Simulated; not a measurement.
# Geometry relaxation of Au₃N (part 1 of 2)

System: Au₃N (slab, 4 atoms in the cell).
Method: DFT PBE, scalar-relativistic, plane waves, PAW, no spin polarisation.

The structure derives from an entry of the Crystallography Open Database. The input holds or restrains some coordinates. Figures and captions count atoms from 1; the log counts them from 0 in places.

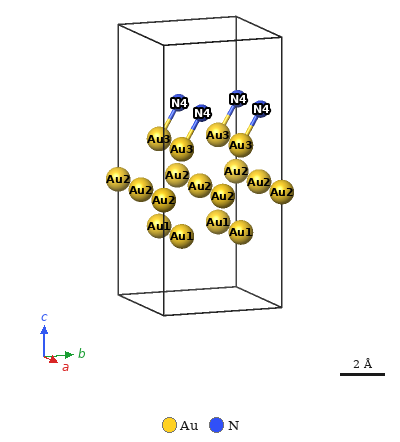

Fig. 1: The starting structure (ball-and-stick view of the 2 × 2 repeat of the cell, with the vacuum cut short, seen slightly off an axis; atoms are numbered from 1 in the order of the input). An atom can appear more than once, as a periodic image.

## Input
```yaml
crystal:
  lattice:
    - [2.9402049729, 0.0, 0.0]
    - [0.0, 2.9402049729, 0.0]
    - [0.0, 0.0, 19.6129242076]
  atoms:
    - { symbol: Au, position: [0.5, 0.5, 0.2039471502] }
    - { symbol: Au, position: [0.0, 0.0, 0.3088001305] }
    - { symbol: Au, position: [0.5, 0.5, 0.4136519431] }
    - { symbol: "N", position: [0.5, 0.8333333333, 0.4975243429] }
basis:
  ecutwfc: 420
kpoints:
  mp_grid: { grid: [9, 9, 1] }
hamiltonian:
  xc: pbe
scf:
  occupations: { method: gaussian, width: 0.1 }
output:
  forces: true
  eigenvalues: true
relax:
  adjacent_minimum: "off"
  f_tol: 0.025
  max_steps: 16
  constraints: [{ sites: [0, 1, 2] }, { sites: [3], fix: xy }]
efield:
  axis: 3
  dipole_correction: true
  ramp_width: 0.04
```

Run as:
```bash
dft run input.yaml --threads 1 --pin off --max-ram 3072MiB --backend cpu --events-out ev --progress --plain --runs-dir out
```

## What the program printed
```
Engine: dft, aarch64-unknown-linux-gnu
Pseudopotentials: kind: paw
Pseudopotential: Au, paw, valence charge 19, recommended cutoff 420 eV (normal), Au.paw
Pseudopotential: N, paw, valence charge 5, recommended cutoff 420 eV (normal), N.paw
Functional definition: PBE
  parameter kappa = 0.804
  parameter beta = 0.06672455060314922
  exchange = pbe_x(kappa = kappa, mu = beta*pi^2/3)
  correlation = pbe_c(beta = beta)
Crystal: 4 atoms, lattice volume = 169.550 Å³
Basis set: ecut = 420 eV, 3253 PW (Γ), exchange–correlation on 40×40×270 points (8 copies of the dense FFT grid, shifted against one another)
Bands: 38, of which v1, the nominal top of the filled ones, is band 31 counted from 1 (30 counted from 0)
Symmetry: 2 space group operations
Space group: Pm (ITA 6), of the structure as read, at distance tolerance 5.5e-5 Å
k-points: 25 of 81 (time reversal used)
Non-local potential: Au, projectors of the file, l = 0: 3, l = 1: 2, l = 2: 2, l = 3: 1
Non-local potential: N, projectors of the file, l = 0: 2, l = 1: 2, l = 2: 1
PAW form: soft (Blöchl's): semilocal exchange-correlation on the pseudo side does not see the compensation charge
PAW one-centre angular grid: Au, 590 points (default); XC on 64 Gauss nodes
PAW one-centre angular grid: N, 110 points (default); XC on 64 Gauss nodes
Initial density: superposition of atomic densities (neutral atoms: chi_scale 0, normalization atom), corrected by the library's trained network
Initial wavefunctions: pseudopotential atomic-orbital guess
Functional: x = pbe(κ = 0.804, μ = 0.2195149727645171), c = pbe(β = 0.06672455060314922)
SCF iter   1: F=—  HF=-39826.819181 eV  |F-HF|=—  |Δ(HF+E_count)|=         —  Δρ=1.09e-2  dr2=1.38e0  ethr=1.77e-3  p=-0.113 e·Å  D=-1.20e-1 V/Å  ΔV_dip=2.36 eV  dr2_dipole=6.04e-1  V_vac-E_F(+/−)=7.06/4.71 eV  ⟨swp⟩=9.4  Hψ=4520  notcnv=0  defer=3
efield: sawtooth ramp at fractional position 0.8307 (placed from the atoms, in the widest stretch of the axis that holds none; the zero of the levels goes with the place), width 0.0400; the density the first Hamiltonian is built on has a dipole p = -0.113 e·Å; the dipole correction subtracts the counter field D = -1.20e-1 V/Å, which shifts the + side's vacuum level by +2.36 eV against the − side's; the planar-averaged density in the ramp window peaks in size at 2.0e-5 e/Å³
preconditioner: auto → LDOS  [metal: Δε(μ)=0.040 eV  Ē_g=8.674 eV  σ=0.100 eV  W_gap=0.22  n_scr=34 (ndim 8)  ℏωp=17.6 eV  f_vac=0.566  D(μ)=2.44/eV (n_scr^D=10)  β→1.0]
SCF iter   2: F=—  HF=-39826.767630 eV  |F-HF|=—  |Δ(HF+E_count)|=   5.16e-2  Δρ=3.56e-3  dr2=2.08e-2  ethr=1.77e-3  p=-0.102 e·Å  D=-1.09e-1 V/Å  ΔV_dip=2.14 eV  dr2_dipole=2.74e-3  V_vac-E_F(+/−)=7.26/5.11 eV  ⟨swp⟩=1.6  Hψ=1177  notcnv=0  defer=41
SCF iter   3: F=—  HF=-39826.773577 eV  |F-HF|=—  |Δ(HF+E_count)|=   5.95e-3  Δρ=1.47e-3  dr2=9.78e-3  ethr=3.36e-5  p=-0.106 e·Å  D=-1.13e-1 V/Å  ΔV_dip=2.22 eV  dr2_dipole=3.06e-3  V_vac-E_F(+/−)=7.27/5.05 eV  ⟨swp⟩=2.1  Hψ=1409  notcnv=0  defer=49
SCF iter   4: F=—  HF=-39826.773540 eV  |F-HF|=—  |Δ(HF+E_count)|=   3.69e-5  Δρ=6.64e-4  dr2=2.06e-3  ethr=1.58e-5  p=-0.105 e·Å  D=-1.12e-1 V/Å  ΔV_dip=2.20 eV  dr2_dipole=4.31e-4  V_vac-E_F(+/−)=7.27/5.07 eV  ⟨swp⟩=2.1  Hψ=1321  notcnv=0  defer=48
SCF iter   5: F=—  HF=-39826.773467 eV  |F-HF|=—  |Δ(HF+E_count)|=   7.28e-5  Δρ=3.19e-4  dr2=2.77e-4  ethr=3.32e-6  p=-0.105 e·Å  D=-1.12e-1 V/Å  ΔV_dip=2.20 eV  dr2_dipole=4.63e-5  V_vac-E_F(+/−)=7.28/5.08 eV  ⟨swp⟩=2.5  Hψ=1315  notcnv=0  defer=48
SCF iter   6: F=—  HF=-39826.773486 eV  |F-HF|=—  |Δ(HF+E_count)|=   1.89e-5  Δρ=9.28e-5  dr2=2.71e-5  ethr=4.47e-7  p=-0.105 e·Å  D=-1.12e-1 V/Å  ΔV_dip=2.20 eV  dr2_dipole=2.15e-6  V_vac-E_F(+/−)=7.28/5.08 eV  ⟨swp⟩=2.1  Hψ=1298  notcnv=0  defer=48
SCF iter   7: F=-39826.773491 eV  HF=-39826.773491 eV  |F-HF|=2.79e-7  |Δ(HF+E_count)|=   4.60e-6  Δρ=1.94e-5  dr2=6.15e-7  ethr=2.52e-8  p=-0.105 e·Å  D=-1.12e-1 V/Å  ΔV_dip=2.20 eV  dr2_dipole=7.86e-9  V_vac-E_F(+/−)=7.28/5.08 eV  ⟨swp⟩=13.4  Hψ=4623  notcnv=0
SCF 1 converged in 7 iterations: F = -39826.773491 eV  dr2 = 6.15e-7
  greatest PAW one-centre occupation: 1.000 electrons in one spin orbital (limit 2), on the Au atom at site 2 (counted from 0), in its partial waves of l = 0
relax step   1: F+E_penalty+E_count = -39826.77349094 eV  Δ(F+E_penalty+E_count) = +0.000e0 eV  max|allowed force component| = 6.203e-1 eV/Å  Δτ_max = 0.0000 Å  (7 SCF iters, dr2 threshold 1.56e-5 eV, accepted)
Initial density: handed on by an earlier stage of this run
Initial wavefunctions: those handed on with the density
iter 1 solved again at ethr=5.36e-5 eV; its pass at ethr=3.10e-3 eV (dr2=3.32e-2 eV) is discarded
SCF iter   1: F=—  HF=-39826.789093 eV  |F-HF|=—  |Δ(HF+E_count)|=         —  Δρ=3.40e-3  dr2=3.27e-2  ethr=5.36e-5  p=-0.105 e·Å  D=-1.12e-1 V/Å  ΔV_dip=2.20 eV  dr2_dipole=4.14e-3  V_vac-E_F(+/−)=7.29/5.09 eV  ⟨swp⟩=1.0  Hψ=2597  notcnv=0  defer=48
efield: sawtooth ramp at fractional position 0.8307 (handed on by an earlier solve), width 0.0400; the density the first Hamiltonian is built on has a dipole p = -0.105 e·Å; the dipole correction subtracts the counter field D = -1.12e-1 V/Å, which shifts the + side's vacuum level by +2.20 eV against the − side's; the planar-averaged density in the ramp window peaks in size at 1.1e-5 e/Å³
preconditioner: auto → LDOS  [metal: Δε(μ)=0.009 eV  Ē_g=8.766 eV  σ=0.100 eV  W_gap=0.05  n_scr=34 (ndim 8)  ℏωp=17.6 eV  f_vac=0.567  D(μ)=3.02/eV (n_scr^D=10)  β→1.0]
SCF iter   2: F=—  HF=-39826.785588 eV  |F-HF|=—  |Δ(HF+E_count)|=   3.51e-3  Δρ=1.22e-3  dr2=2.48e-3  ethr=5.28e-5  p=-0.104 e·Å  D=-1.11e-1 V/Å  ΔV_dip=2.19 eV  dr2_dipole=1.22e-4  V_vac-E_F(+/−)=7.27/5.08 eV  ⟨swp⟩=2.0  Hψ=972  notcnv=0  defer=48
SCF iter   3: F=—  HF=-39826.786231 eV  |F-HF|=—  |Δ(HF+E_count)|=   6.43e-4  Δρ=6.89e-4  dr2=2.06e-3  ethr=4.00e-6  p=-0.104 e·Å  D=-1.11e-1 V/Å  ΔV_dip=2.18 eV  dr2_dipole=3.96e-4  V_vac-E_F(+/−)=7.27/5.09 eV  ⟨swp⟩=2.0  Hψ=1462  notcnv=0  defer=49
SCF iter   4: F=—  HF=-39826.786120 eV  |F-HF|=—  |Δ(HF+E_count)|=   1.10e-4  Δρ=1.24e-4  dr2=3.19e-5  ethr=3.33e-6  p=-0.104 e·Å  D=-1.11e-1 V/Å  ΔV_dip=2.18 eV  dr2_dipole=2.20e-6  V_vac-E_F(+/−)=7.26/5.08 eV  ⟨swp⟩=1.6  Hψ=924  notcnv=0  defer=49
SCF iter   5: F=-39826.786133 eV  HF=-39826.786141 eV  |F-HF|=7.13e-6  |Δ(HF+E_count)|=   2.01e-5  Δρ=4.77e-5  dr2=6.81e-6  ethr=3.88e-8  p=-0.104 e·Å  D=-1.11e-1 V/Å  ΔV_dip=2.17 eV  dr2_dipole=1.62e-6  V_vac-E_F(+/−)=7.26/5.08 eV  ⟨swp⟩=13.6  Hψ=4784  notcnv=0
SCF 2 converged in 5 iterations: F = -39826.786133 eV  dr2 = 6.81e-6
relax step   2: F+E_penalty+E_count = -39826.78613341 eV  Δ(F+E_penalty+E_count) = -1.264e-2 eV  max|allowed force component| = 2.730e-1 eV/Å  Δτ_max = 0.0280 Å  (5 SCF iters, dr2 threshold 2.41e-5 eV, accepted)
SCF iter   1: F=—  HF=-39826.790492 eV  |F-HF|=—  |Δ(HF+E_count)|=         —  Δρ=2.62e-3  dr2=1.89e-2  ethr=3.01e-4  p=-0.104 e·Å  D=-1.11e-1 V/Å  ΔV_dip=2.17 eV  dr2_dipole=2.33e-3  V_vac-E_F(+/−)=7.26/5.09 eV  ⟨swp⟩=2.0  Hψ=1514  notcnv=0  defer=46
efield: sawtooth ramp at fractional position 0.8307 (handed on by an earlier solve), width 0.0400; the density the first Hamiltonian is built on has a dipole p = -0.104 e·Å; the dipole correction subtracts the counter field D = -1.11e-1 V/Å, which shifts the + side's vacuum level by +2.17 eV against the − side's; the planar-averaged density in the ramp window peaks in size at 1.2e-5 e/Å³
preconditioner: auto → LDOS  [metal: Δε(μ)=0.004 eV  Ē_g=8.806 eV  σ=0.100 eV  W_gap=0.02  n_scr=34 (ndim 8)  ℏωp=17.6 eV  f_vac=0.568  D(μ)=3.03/eV (n_scr^D=10)  β→1.0]
SCF iter   2: F=—  HF=-39826.788585 eV  |F-HF|=—  |Δ(HF+E_count)|=   1.91e-3  Δρ=9.21e-4  dr2=1.50e-3  ethr=3.04e-5  p=-0.103 e·Å  D=-1.10e-1 V/Å  ΔV_dip=2.16 eV  dr2_dipole=7.97e-5  V_vac-E_F(+/−)=7.24/5.08 eV  ⟨swp⟩=1.9  Hψ=1292  notcnv=0  defer=49
SCF iter   3: F=—  HF=-39826.788937 eV  |F-HF|=—  |Δ(HF+E_count)|=   3.52e-4  Δρ=5.25e-4  dr2=1.12e-3  ethr=2.42e-6  p=-0.103 e·Å  D=-1.10e-1 V/Å  ΔV_dip=2.15 eV  dr2_dipole=2.23e-4  V_vac-E_F(+/−)=7.24/5.09 eV  ⟨swp⟩=2.0  Hψ=1416  notcnv=0  defer=49
SCF iter   4: F=—  HF=-39826.788876 eV  |F-HF|=—  |Δ(HF+E_count)|=   6.09e-5  Δρ=1.13e-4  dr2=3.17e-5  ethr=1.80e-6  p=-0.103 e·Å  D=-1.10e-1 V/Å  ΔV_dip=2.16 eV  dr2_dipole=3.80e-8  V_vac-E_F(+/−)=7.24/5.08 eV  ⟨swp⟩=1.8  Hψ=941  notcnv=0  defer=49
iter 5 did not close the SCF: its close was put off until two iterations running show no level that it waits for move by more than its bar (scf_convergence_deferred on its scf_iter line)
SCF iter   5: F=-39826.788879 eV  HF=-39826.788883 eV  |F-HF|=4.11e-6  |Δ(HF+E_count)|=   6.79e-6  Δρ=3.30e-5  dr2=4.32e-6  ethr=7.51e-9  p=-0.103 e·Å  D=-1.10e-1 V/Å  ΔV_dip=2.15 eV  dr2_dipole=1.55e-6  V_vac-E_F(+/−)=7.24/5.08 eV  ⟨swp⟩=13.7  Hψ=5244  notcnv=0
iter 6 did not close the SCF: its close was put off until two iterations running show no level that it waits for move by more than its bar (scf_convergence_deferred on its scf_iter line)
SCF iter   6: F=-39826.788883 eV  HF=-39826.788883 eV  |F-HF|=5.19e-7  |Δ(HF+E_count)|=   6.31e-7  Δρ=1.11e-5  dr2=6.44e-7  ethr=6.97e-9  p=-0.103 e·Å  D=-1.10e-1 V/Å  ΔV_dip=2.16 eV  dr2_dipole=8.47e-8  V_vac-E_F(+/−)=7.24/5.08 eV  ⟨swp⟩=7.0  Hψ=4072  notcnv=0
SCF iter   7: F=-39826.788883 eV  HF=-39826.788883 eV  |F-HF|=7.76e-8  |Δ(HF+E_count)|=   2.75e-8  Δρ=4.71e-6  dr2=1.23e-7  ethr=1.04e-9  p=-0.103 e·Å  D=-1.10e-1 V/Å  ΔV_dip=2.16 eV  dr2_dipole=3.99e-8  V_vac-E_F(+/−)=7.24/5.08 eV  ⟨swp⟩=4.4  Hψ=3477  notcnv=0
SCF 3 converged in 7 iterations: F = -39826.788883 eV  dr2 = 1.23e-7
relax step   3: F+E_penalty+E_count = -39826.78888324 eV  Δ(F+E_penalty+E_count) = -2.750e-3 eV  max|allowed force component| = 2.034e-2 eV/Å  Δτ_max = 0.0211 Å  (7 SCF iters, dr2 threshold 4.66e-6 eV, accepted)
iter 1 solved again at ethr=1.90e-10 eV; its pass at ethr=3.10e-3 eV (dr2=1.18e-7 eV) is discarded
SCF iter   1: F=—  HF=-39826.788966 eV  |F-HF|=—  |Δ(HF+E_count)|=         —  Δρ=4.86e-6  dr2=1.18e-7  ethr=1.90e-10  p=-0.103 e·Å  D=-1.10e-1 V/Å  ΔV_dip=2.16 eV  dr2_dipole=3.52e-8  V_vac-E_F(+/−)=7.24/5.08 eV  ⟨swp⟩=1.0  Hψ=2500  notcnv=0
efield: sawtooth ramp at fractional position 0.8307 (handed on by an earlier solve), width 0.0400; the density the first Hamiltonian is built on has a dipole p = -0.103 e·Å; the dipole correction subtracts the counter field D = -1.10e-1 V/Å, which shifts the + side's vacuum level by +2.16 eV against the − side's; the planar-averaged density in the ramp window peaks in size at 1.2e-5 e/Å³
preconditioner: auto → LDOS  [metal: Δε(μ)=0.010 eV  Ē_g=8.792 eV  σ=0.100 eV  W_gap=0.06  n_scr=34 (ndim 8)  ℏωp=17.6 eV  f_vac=0.568  D(μ)=3.09/eV (n_scr^D=10)  β→1.0]
SCF iter   2: F=—  HF=-39826.788883 eV  |F-HF|=—  |Δ(HF+E_count)|=   8.30e-5  Δρ=6.51e-6  dr2=1.78e-7  ethr=1.90e-10  p=-0.103 e·Å  D=-1.10e-1 V/Å  ΔV_dip=2.16 eV  dr2_dipole=1.25e-8  V_vac-E_F(+/−)=7.24/5.08 eV  ⟨swp⟩=2.6  Hψ=1841  notcnv=0
SCF iter   3: F=-39826.788883 eV  HF=-39826.788883 eV  |F-HF|=4.73e-10  |Δ(HF+E_count)|=   2.73e-8  Δρ=1.21e-6  dr2=5.50e-9  ethr=1.61e-10  p=-0.103 e·Å  D=-1.10e-1 V/Å  ΔV_dip=2.16 eV  dr2_dipole=6.31e-10  V_vac-E_F(+/−)=7.24/5.08 eV  ⟨swp⟩=5.4  Hψ=4011  notcnv=0
SCF 4 converged in 3 iterations: F = -39826.788883 eV  dr2 = 5.50e-9
relax step   4: F+E_penalty+E_count = -39826.78888337 eV  Δ(F+E_penalty+E_count) = -1.278e-7 eV  max|allowed force component| = 2.035e-2 eV/Å  Δτ_max = 0.0000 Å  (3 SCF iters, accepted)
```

Run time: the PBE relaxation behind this (4 atoms in its input) took 45 s on one thread of Arm Neoverse V2, with a peak memory of 0.41 GiB. The host was shared, so the time is rough. The program was a development build.
